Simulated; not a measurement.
## Run report: C3H5Si (charge +1), geometry relaxation (part 1 of 3)

The run: geometry relaxation of C3H5Si, charge +1, SMILES C=[Si]=[C+]C. Method and program: RKS PBE0-D4/def2-TZVP.

Figures and captions count atoms from 1; the log counts them from 0 in places.

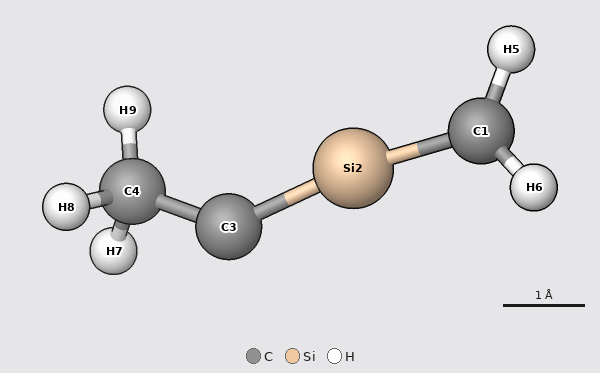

The input geometry (ball-and-stick view, seen at a tilt; atoms are numbered from 1 in the order of the input). Bond lengths as drawn: C–C 1.43 Å, C–H 1.08 to 1.10 Å and C–Si 1.76 to 1.77 Å.

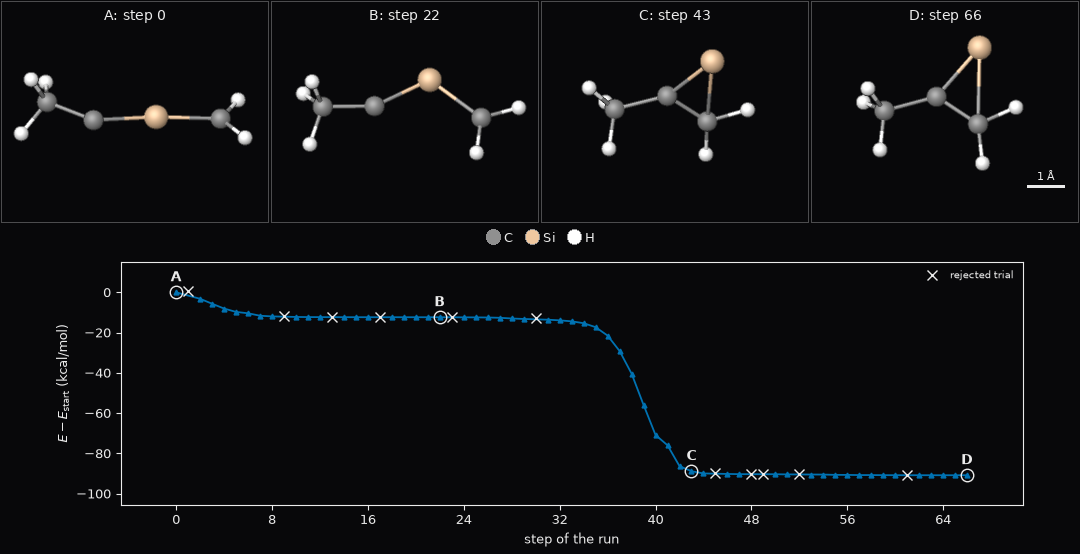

Frames of the relaxation (ball-and-stick view, seen at a tilt) above the curves, on which the letters mark them (the first geometry is step 0 here and step 1 in the log).

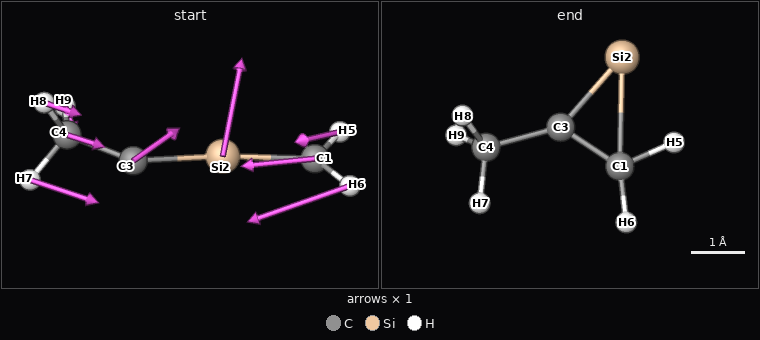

Before (left) and after (right) the relaxation, at one scale (ball-and-stick view, seen at a tilt). The pink arrows give the displacements, at true length. Over 66 geometry steps the energy falls by 90.8 kcal/mol. Largest force component: 1.4 eV/Å at the start, 0.004 eV/Å at the end. The line search rejected the trial steps at points 1, 9, 13, 17, 23, 30, 45, 48 and more (counted from 0) and went back. H6 moves most after the best rigid fit: 2.10 Å. By element the largest moves are H 2.10 Å, Si 1.98 Å, C 1.44 Å. Among the contacts that change: C1–C3 3.516 → 1.345 Å, C1–Si2 1.760 → 2.117 Å, C1–H5 1.084 → 1.133 Å, C3–C4 1.432 → 1.473 Å. New bonds form: C1–C3 (3.52 → 1.35 Å). Among the angles that change: C1–Si2–C3 170.3° → 39.1°, Si2–C1–H5 121.6° → 63.8°, Si2–C1–H6 122.1° → 172.4°. (Atoms are counted from 1 in the order of the input.)

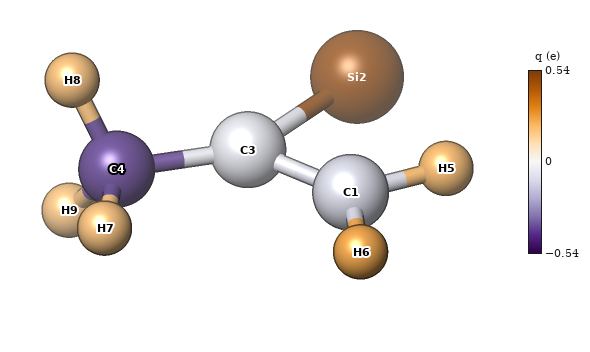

Mulliken charges, as the colour of each atom (ball-and-stick view, seen at a tilt; atoms are numbered from 1 in the order of the input). By element: C −0.38 to −0.05, Si +0.51 and H +0.18 to +0.24 e.

The input and output of the run follow.

Input:
```yaml
crystal:
  periodic: [false, false, false]
  atoms:
    - {symbol: C, position_ang: [0.555520, 0.687700, -2.530610]}
    - {symbol: Si, position_ang: [0.345990, 0.219980, -0.846530]}
    - {symbol: C, position_ang: [0.426670, -0.185620, 0.873090]}
    - {symbol: C, position_ang: [-0.508940, -0.536920, 1.899380]}
    - {symbol: H, position_ang: [-0.290030, 0.792390, -3.200800]}
    - {symbol: H, position_ang: [1.530140, 0.906730, -2.949450]}
    - {symbol: H, position_ang: [-0.118330, -1.437630, 2.398320]}
    - {symbol: H, position_ang: [-0.376260, 0.207260, 2.701960]}
    - {symbol: H, position_ang: [-1.564780, -0.653890, 1.654650]}
basis:
  gaussian: {orbitals: def2-TZVP}
total_charge: 1
hamiltonian: {xc: pbe0, dispersion: d4}
relax: {f_tol: 0.005, max_steps: 200}
```

Launch command:
```bash
dft run in.yaml --threads 2 --pin off --events-out ev --progress --plain --max-ram 4352MiB
```

Output:
```
Functional definition: PBE0
  name "PBE0"
  cite "Adamo & Barone, J. Chem. Phys. 110, 6158 (1999) doi:10.1063/1.478522"
  cite "Perdew, Burke & Ernzerhof, Phys. Rev. Lett. 77, 3865 (1996) doi:10.1103/PhysRevLett.77.3865"
  parent pbe
  parameter a = 0.25
  parameter kappa = 0.804
  parameter beta = 0.06672455060314922
  exchange = (1 - a)*pbe_x(kappa = kappa, mu = beta*pi^2/3) + a*exact_x
  correlation = pbe_c(beta = beta)
1028 factors; their error is unknown
mean field evaluation 1: about -11033.5359 eV, gradient 8.3e1 eV
mean field evaluation 2: about -11013.6237 eV, gradient 1.1e2 eV
mean field evaluation 4: about -11049.6123 eV, gradient 1.9e1 eV
mean field evaluation 8: about -11050.7118 eV, gradient 8.9e-2 eV
mean field evaluation 16: about -11050.7337 eV, gradient 1.2e-4 eV
mean field -11050.73373796 eV, -406.1069744135 hartree, gradient 5.6e-5 eV, S^2 0.000000; 0 other end points of the search recorded, 0 dependent functions left out
the calculation of the forces begins
reference -11050.73376825 eV, -406.1069755267 hartree; 18, 18 occupied and 142, 142 virtual orbitals, 1028 factors
relax step   1: F+E_penalty+E_count = -11050.85057184 eV  Δ(F+E_penalty+E_count) = +0.000e0 eV  max|allowed force component| = 1.437e0 eV/Å  Δτ_max = 0.0000 Å  (32 SCF iters, accepted)
these checks for a lower state are left out or cut short: starts, cluster_reference, orbital_swaps, neighbouring_geometries, increment
1028 factors; their error is unknown
mean field -11050.70416454 eV, -406.1058876104 hartree, gradient 1.8e-5 eV, S^2 0.000000; 0 other end points of the search recorded, 0 dependent functions left out
[... from here on the field's lines of each further geometry are left out, up to the last ...]
relax step   2: F+E_penalty+E_count = -11050.82130204 eV  Δ(F+E_penalty+E_count) = +2.927e-2 eV  max|allowed force component| = 1.642e0 eV/Å  Δτ_max = 0.1911 Å  (44 SCF iters, rejected (line search))
relax step   3: F+E_penalty+E_count = -11050.98950150 eV  Δ(F+E_penalty+E_count) = -1.389e-1 eV  max|allowed force component| = 8.421e-1 eV/Å  Δτ_max = 0.0929 Å  (38 SCF iters, accepted)
relax step   4: F+E_penalty+E_count = -11051.09615274 eV  Δ(F+E_penalty+E_count) = -1.067e-1 eV  max|allowed force component| = 4.624e-1 eV/Å  Δτ_max = 0.1000 Å  (37 SCF iters, accepted)
relax step   5: F+E_penalty+E_count = -11051.19972106 eV  Δ(F+E_penalty+E_count) = -1.036e-1 eV  max|allowed force component| = 2.094e-1 eV/Å  Δτ_max = 0.1500 Å  (40 SCF iters, accepted)
relax step   6: F+E_penalty+E_count = -11051.27241320 eV  Δ(F+E_penalty+E_count) = -7.269e-2 eV  max|allowed force component| = 3.063e-1 eV/Å  Δτ_max = 0.2000 Å  (44 SCF iters, accepted)
relax step   7: F+E_penalty+E_count = -11051.30126700 eV  Δ(F+E_penalty+E_count) = -2.885e-2 eV  max|allowed force component| = 6.110e-1 eV/Å  Δτ_max = 0.1933 Å  (43 SCF iters, accepted)
relax step   8: F+E_penalty+E_count = -11051.35445640 eV  Δ(F+E_penalty+E_count) = -5.319e-2 eV  max|allowed force component| = 4.181e-1 eV/Å  Δτ_max = 0.2000 Å  (43 SCF iters, accepted)
relax step   9: F+E_penalty+E_count = -11051.36877004 eV  Δ(F+E_penalty+E_count) = -1.431e-2 eV  max|allowed force component| = 4.159e-1 eV/Å  Δτ_max = 0.1944 Å  (40 SCF iters, accepted)
relax step  10: F+E_penalty+E_count = -11051.35829837 eV  Δ(F+E_penalty+E_count) = +1.047e-2 eV  max|allowed force component| = 5.118e-1 eV/Å  Δτ_max = 0.0728 Å  (38 SCF iters, rejected (line search))
relax step  11: F+E_penalty+E_count = -11051.38073154 eV  Δ(F+E_penalty+E_count) = -1.196e-2 eV  max|allowed force component| = 1.719e-1 eV/Å  Δτ_max = 0.0364 Å  (38 SCF iters, accepted)
relax step  12: F+E_penalty+E_count = -11051.38343568 eV  Δ(F+E_penalty+E_count) = -2.704e-3 eV  max|allowed force component| = 1.318e-1 eV/Å  Δτ_max = 0.0907 Å  (38 SCF iters, accepted)
relax step  13: F+E_penalty+E_count = -11051.38417188 eV  Δ(F+E_penalty+E_count) = -7.362e-4 eV  max|allowed force component| = 9.960e-2 eV/Å  Δτ_max = 0.0292 Å  (40 SCF iters, accepted)
relax step  14: F+E_penalty+E_count = -11051.38396660 eV  Δ(F+E_penalty+E_count) = +2.053e-4 eV  max|allowed force component| = 1.235e-1 eV/Å  Δτ_max = 0.0249 Å  (38 SCF iters, rejected (line search))
relax step  15: F+E_penalty+E_count = -11051.38575327 eV  Δ(F+E_penalty+E_count) = -1.581e-3 eV  max|allowed force component| = 2.083e-2 eV/Å  Δτ_max = 0.0119 Å  (39 SCF iters, accepted)
relax step  16: F+E_penalty+E_count = -11051.38613809 eV  Δ(F+E_penalty+E_count) = -3.848e-4 eV  max|allowed force component| = 1.864e-2 eV/Å  Δτ_max = 0.0248 Å  (39 SCF iters, accepted)
relax step  17: F+E_penalty+E_count = -11051.38625403 eV  Δ(F+E_penalty+E_count) = -1.159e-4 eV  max|allowed force component| = 3.306e-2 eV/Å  Δτ_max = 0.0316 Å  (39 SCF iters, accepted)
relax step  18: F+E_penalty+E_count = -11051.38495534 eV  Δ(F+E_penalty+E_count) = +1.299e-3 eV  max|allowed force component| = 1.342e-1 eV/Å  Δτ_max = 0.0651 Å  (38 SCF iters, rejected (line search))
relax step  19: F+E_penalty+E_count = -11051.38656282 eV  Δ(F+E_penalty+E_count) = -3.088e-4 eV  max|allowed force component| = 5.520e-2 eV/Å  Δτ_max = 0.0325 Å  (39 SCF iters, accepted)
relax step  20: F+E_penalty+E_count = -11051.38671923 eV  Δ(F+E_penalty+E_count) = -1.564e-4 eV  max|allowed force component| = 4.956e-2 eV/Å  Δτ_max = 0.0189 Å  (38 SCF iters, accepted)
relax step  21: F+E_penalty+E_count = -11051.38690739 eV  Δ(F+E_penalty+E_count) = -1.882e-4 eV  max|allowed force component| = 5.421e-2 eV/Å  Δτ_max = 0.0291 Å  (40 SCF iters, accepted)
relax step  22: F+E_penalty+E_count = -11051.38711217 eV  Δ(F+E_penalty+E_count) = -2.048e-4 eV  max|allowed force component| = 5.894e-2 eV/Å  Δτ_max = 0.0291 Å  (40 SCF iters, accepted)
relax step  23: F+E_penalty+E_count = -11051.38744320 eV  Δ(F+E_penalty+E_count) = -3.310e-4 eV  max|allowed force component| = 9.305e-2 eV/Å  Δτ_max = 0.0807 Å  (38 SCF iters, accepted)
relax step  24: F+E_penalty+E_count = -11051.37909908 eV  Δ(F+E_penalty+E_count) = +8.344e-3 eV  max|allowed force component| = 3.018e-1 eV/Å  Δτ_max = 0.0777 Å  (38 SCF iters, rejected (line search))
relax step  25: F+E_penalty+E_count = -11051.38881641 eV  Δ(F+E_penalty+E_count) = -1.373e-3 eV  max|allowed force component| = 8.372e-2 eV/Å  Δτ_max = 0.0389 Å  (39 SCF iters, accepted)
relax step  26: F+E_penalty+E_count = -11051.39010889 eV  Δ(F+E_penalty+E_count) = -1.292e-3 eV  max|allowed force component| = 1.522e-1 eV/Å  Δτ_max = 0.0657 Å  (38 SCF iters, accepted)
relax step  27: F+E_penalty+E_count = -11051.39224356 eV  Δ(F+E_penalty+E_count) = -2.135e-3 eV  max|allowed force component| = 3.384e-1 eV/Å  Δτ_max = 0.1463 Å  (38 SCF iters, accepted)
relax step  28: F+E_penalty+E_count = -11051.39878521 eV  Δ(F+E_penalty+E_count) = -6.542e-3 eV  max|allowed force component| = 1.433e-1 eV/Å  Δτ_max = 0.0263 Å  (40 SCF iters, accepted)
relax step  29: F+E_penalty+E_count = -11051.41353975 eV  Δ(F+E_penalty+E_count) = -1.475e-2 eV  max|allowed force component| = 1.493e-1 eV/Å  Δτ_max = 0.1518 Å  (39 SCF iters, accepted)
relax step  30: F+E_penalty+E_count = -11051.42427405 eV  Δ(F+E_penalty+E_count) = -1.073e-2 eV  max|allowed force component| = 4.066e-1 eV/Å  Δτ_max = 0.1959 Å  (43 SCF iters, accepted)
relax step  31: F+E_penalty+E_count = -11051.40913615 eV  Δ(F+E_penalty+E_count) = +1.514e-2 eV  max|allowed force component| = 6.710e-1 eV/Å  Δτ_max = 0.1943 Å  (43 SCF iters, rejected (line search))
relax step  32: F+E_penalty+E_count = -11051.43961198 eV  Δ(F+E_penalty+E_count) = -1.534e-2 eV  max|allowed force component| = 2.878e-1 eV/Å  Δτ_max = 0.0967 Å  (37 SCF iters, accepted)
relax step  33: F+E_penalty+E_count = -11051.45378179 eV  Δ(F+E_penalty+E_count) = -1.417e-2 eV  max|allowed force component| = 1.466e-1 eV/Å  Δτ_max = 0.0981 Å  (37 SCF iters, accepted)
relax step  34: F+E_penalty+E_count = -11051.47491505 eV  Δ(F+E_penalty+E_count) = -2.113e-2 eV  max|allowed force component| = 3.273e-1 eV/Å  Δτ_max = 0.1465 Å  (35 SCF iters, accepted)
relax step  35: F+E_penalty+E_count = -11051.51502922 eV  Δ(F+E_penalty+E_count) = -4.011e-2 eV  max|allowed force component| = 4.552e-1 eV/Å  Δτ_max = 0.1932 Å  (43 SCF iters, accepted)
relax step  36: F+E_penalty+E_count = -11051.60077046 eV  Δ(F+E_penalty+E_count) = -8.574e-2 eV  max|allowed force component| = 4.832e-1 eV/Å  Δτ_max = 0.1965 Å  (42 SCF iters, accepted)
relax step  37: F+E_penalty+E_count = -11051.78226482 eV  Δ(F+E_penalty+E_count) = -1.815e-1 eV  max|allowed force component| = 8.942e-1 eV/Å  Δτ_max = 0.1959 Å  (42 SCF iters, accepted)
relax step  38: F+E_penalty+E_count = -11052.11354723 eV  Δ(F+E_penalty+E_count) = -3.313e-1 eV  max|allowed force component| = 1.541e0 eV/Å  Δτ_max = 0.1951 Å  (40 SCF iters, accepted)
relax step  39: F+E_penalty+E_count = -11052.59975755 eV  Δ(F+E_penalty+E_count) = -4.862e-1 eV  max|allowed force component| = 2.500e0 eV/Å  Δτ_max = 0.1967 Å  (40 SCF iters, accepted)
relax step  40: F+E_penalty+E_count = -11053.27411810 eV  Δ(F+E_penalty+E_count) = -6.744e-1 eV  max|allowed force component| = 3.077e0 eV/Å  Δτ_max = 0.1963 Å  (37 SCF iters, accepted)
relax step  41: F+E_penalty+E_count = -11053.92219777 eV  Δ(F+E_penalty+E_count) = -6.481e-1 eV  max|allowed force component| = 2.579e0 eV/Å  Δτ_max = 0.1948 Å  (37 SCF iters, accepted)
relax step  42: F+E_penalty+E_count = -11054.14482360 eV  Δ(F+E_penalty+E_count) = -2.226e-1 eV  max|allowed force component| = 6.033e0 eV/Å  Δτ_max = 0.1948 Å  (36 SCF iters, accepted)
relax step  43: F+E_penalty+E_count = -11054.59340782 eV  Δ(F+E_penalty+E_count) = -4.486e-1 eV  max|allowed force component| = 1.181e0 eV/Å  Δτ_max = 0.1958 Å  (32 SCF iters, accepted)
relax step  44: F+E_penalty+E_count = -11054.70225480 eV  Δ(F+E_penalty+E_count) = -1.088e-1 eV  max|allowed force component| = 7.651e-1 eV/Å  Δτ_max = 0.1790 Å  (32 SCF iters, accepted)
relax step  45: F+E_penalty+E_count = -11054.75106339 eV  Δ(F+E_penalty+E_count) = -4.881e-2 eV  max|allowed force component| = 4.486e-1 eV/Å  Δτ_max = 0.1009 Å  (32 SCF iters, accepted)
relax step  46: F+E_penalty+E_count = -11054.74978722 eV  Δ(F+E_penalty+E_count) = +1.276e-3 eV  max|allowed force component| = 2.886e-1 eV/Å  Δτ_max = 0.0351 Å  (32 SCF iters, rejected (line search))
relax step  47: F+E_penalty+E_count = -11054.76196614 eV  Δ(F+E_penalty+E_count) = -1.090e-2 eV  max|allowed force component| = 1.069e-1 eV/Å  Δτ_max = 0.0170 Å  (34 SCF iters, accepted)
relax step  48: F+E_penalty+E_count = -11054.76627124 eV  Δ(F+E_penalty+E_count) = -4.305e-3 eV  max|allowed force component| = 1.009e-1 eV/Å  Δτ_max = 0.0929 Å  (32 SCF iters, accepted)
relax step  49: F+E_penalty+E_count = -11054.76620956 eV  Δ(F+E_penalty+E_count) = +6.168e-5 eV  max|allowed force component| = 3.323e-1 eV/Å  Δτ_max = 0.1465 Å  (29 SCF iters, rejected (line search))
relax step  50: F+E_penalty+E_count = -11054.76132406 eV  Δ(F+E_penalty+E_count) = +4.947e-3 eV  max|allowed force component| = 4.091e-1 eV/Å  Δτ_max = 0.0732 Å  (31 SCF iters, rejected (line search))
relax step  51: F+E_penalty+E_count = -11054.76828257 eV  Δ(F+E_penalty+E_count) = -2.011e-3 eV  max|allowed force component| = 1.352e-2 eV/Å  Δτ_max = 0.0356 Å  (32 SCF iters, accepted)
relax step  52: F+E_penalty+E_count = -11054.77148247 eV  Δ(F+E_penalty+E_count) = -3.200e-3 eV  max|allowed force component| = 9.425e-2 eV/Å  Δτ_max = 0.0737 Å  (32 SCF iters, accepted)
relax step  53: F+E_penalty+E_count = -11054.77100729 eV  Δ(F+E_penalty+E_count) = +4.752e-4 eV  max|allowed force component| = 2.935e-1 eV/Å  Δτ_max = 0.1077 Å  (32 SCF iters, rejected (line search))
relax step  54: F+E_penalty+E_count = -11054.77439334 eV  Δ(F+E_penalty+E_count) = -2.911e-3 eV  max|allowed force component| = 8.800e-2 eV/Å  Δτ_max = 0.0539 Å  (32 SCF iters, accepted)
relax step  55: F+E_penalty+E_count = -11054.77508875 eV  Δ(F+E_penalty+E_count) = -6.954e-4 eV  max|allowed force component| = 1.843e-1 eV/Å  Δτ_max = 0.0550 Å  (32 SCF iters, accepted)
relax step  56: F+E_penalty+E_count = -11054.78174937 eV  Δ(F+E_penalty+E_count) = -6.661e-3 eV  max|allowed force component| = 9.802e-2 eV/Å  Δτ_max = 0.0843 Å  (31 SCF iters, accepted)
relax step  57: F+E_penalty+E_count = -11054.78260377 eV  Δ(F+E_penalty+E_count) = -8.544e-4 eV  max|allowed force component| = 1.506e-1 eV/Å  Δτ_max = 0.0923 Å  (31 SCF iters, accepted)
relax step  58: F+E_penalty+E_count = -11054.78620251 eV  Δ(F+E_penalty+E_count) = -3.599e-3 eV  max|allowed force component| = 7.758e-2 eV/Å  Δτ_max = 0.0221 Å  (32 SCF iters, accepted)
relax step  59: F+E_penalty+E_count = -11054.78621521 eV  Δ(F+E_penalty+E_count) = -1.269e-5 eV  max|allowed force component| = 7.696e-2 eV/Å  Δτ_max = 0.0002 Å  (34 SCF iters, accepted)
relax step  60: F+E_penalty+E_count = -11054.78789531 eV  Δ(F+E_penalty+E_count) = -1.680e-3 eV  max|allowed force component| = 8.599e-2 eV/Å  Δτ_max = 0.0473 Å  (31 SCF iters, accepted)
relax step  61: F+E_penalty+E_count = -11054.78872634 eV  Δ(F+E_penalty+E_count) = -8.310e-4 eV  max|allowed force component| = 6.034e-2 eV/Å  Δτ_max = 0.0432 Å  (32 SCF iters, accepted)
relax step  62: F+E_penalty+E_count = -11054.78859186 eV  Δ(F+E_penalty+E_count) = +1.345e-4 eV  max|allowed force component| = 1.148e-1 eV/Å  Δτ_max = 0.0426 Å  (32 SCF iters, rejected (line search))
relax step  63: F+E_penalty+E_count = -11054.78932557 eV  Δ(F+E_penalty+E_count) = -5.992e-4 eV  max|allowed force component| = 3.838e-2 eV/Å  Δτ_max = 0.0211 Å  (32 SCF iters, accepted)
relax step  64: F+E_penalty+E_count = -11054.78959322 eV  Δ(F+E_penalty+E_count) = -2.676e-4 eV  max|allowed force component| = 2.569e-2 eV/Å  Δτ_max = 0.0244 Å  (32 SCF iters, accepted)
relax step  65: F+E_penalty+E_count = -11054.78966014 eV  Δ(F+E_penalty+E_count) = -6.692e-5 eV  max|allowed force component| = 1.577e-2 eV/Å  Δτ_max = 0.0161 Å  (32 SCF iters, accepted)
relax step  66: F+E_penalty+E_count = -11054.78968548 eV  Δ(F+E_penalty+E_count) = -2.534e-5 eV  max|allowed force component| = 8.289e-3 eV/Å  Δτ_max = 0.0065 Å  (33 SCF iters, accepted)
the calculation of the forces begins
reference -11054.65924415 eV, -406.2512341055 hartree; 18, 18 occupied and 142, 142 virtual orbitals, 1028 factors
```

Cost: the PBE0-D4/def2-TZVP relaxation behind this (9 atoms in its input) took 2.1 min (wall time) on 2 threads of AMD EPYC 9R14. The host was shared, so the time is rough. The program was a development build.
